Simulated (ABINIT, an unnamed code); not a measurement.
TlCl (Pm-3m), treated twice.

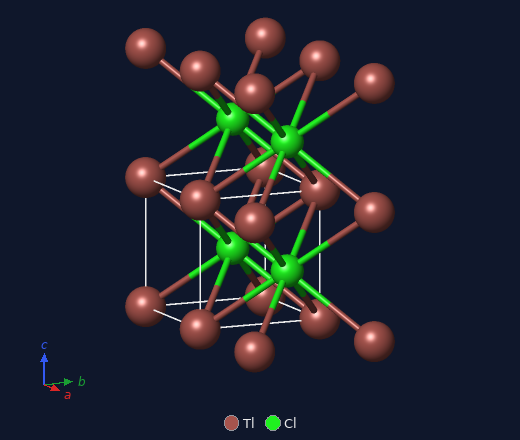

The structure (thallium brown, chlorine green). 2×1×2 cells are drawn. Some periodic images of atoms are drawn too.

The database entry behind the starting cell differs from later determinations by our own check (0.1 to 0.3 % short, probably kX units), so it need not match the best structure at ambient conditions.

```cif
data_structure
_symmetry_space_group_name_H-M 'P 1'
_symmetry_Int_Tables_number 1
_cell_length_a 3.8340
_cell_length_b 3.8340
_cell_length_c 3.8340
_cell_angle_alpha 90.000
_cell_angle_beta 90.000
_cell_angle_gamma 90.000
_cell_volume 56.36
loop_
_atom_site_label
_atom_site_type_symbol
_atom_site_fract_x
_atom_site_fract_y
_atom_site_fract_z
_atom_site_occupancy
Tl1 Tl 0.00000 0.00000 0.00000 1
Cl2 Cl 0.50000 0.50000 0.50000 1
```

The cell and positions come from the Crystallography Open Database and are kept as given unless a step says otherwise. Spin-orbit coupling is left out unless a run names it.

The first (ABINIT, G0W0 on PBE, norm-conserving files, 4×4×4 mesh, 82 bands, screening to 141.5 eV, Godby-Needs plasmon pole) moved the gap on the mesh from 2.08 eV to 3.22 eV.

What gap does the second give (unnamed code, G0W0 on PBE, norm-conserving files, 4×4×4 mesh, 82 bands, screening to 141.5 eV, contour deformation)?

3.22 eV, that is −0.003 eV from the first. These two treatments agree here; that need not hold for other pole counts or grids.

In the G0W0 run levels were corrected at 2 k points alone, so a gap called «on the mesh» is the least over those, and an edge elsewhere would be missed.

The 4×4×4 mesh is coarse for this cell (its supercell is 15 Å along the shortest edge). The RPA ε∞ on it, from the PBE start, is 5.52; such meshes misread the long-range screening, most where the gap is narrow.

Measured cost of this study's runs, whether or not they are used above (PBE, TlCl, 2 atoms), on shared hosts:

| program | run | k-mesh | cutoff | bands | empty bands | screening cutoff | frequencies | hardware | wall time |
| --- | --- | --- | --- | --- | --- | --- | --- | --- | --- |
| unnamed code | G0W0 | 4×4×4 | 925.2 eV | – | 68 | 141.5 eV | contour deformation | 4 threads of Arm Neoverse V1 | 7.4 s |

Each time is that of one step. Some steps read the files of earlier runs, which need not all be listed here.

[Paths, hosts, dates, memory and timing lines, banners, echoed tables and standing remarks are left out of the program output.]

[Logs are printed without paths, hosts, clocks, repeated set-up lines and the standing remarks that a program may print on its own settings, such as how far it seeks lower states.]

[Runs of the session that timed out or met a known fault of the program may be left out.]

[Hosts, paths, dates, database ids (printed as entryN), source tags and the programs' standing remarks are cut or masked in the printed files.]

[G0W0 gaps are taken among the corrected bands and points alone; a level outside them can change the order at an edge.]

[Where the unnamed code stands beside ABINIT at settings called matched, ABINIT's density can come from a denser mesh and the files from another edition; pairs whose starting gaps differed by over 0.03 eV were left out, so agreement reads better than it is.]
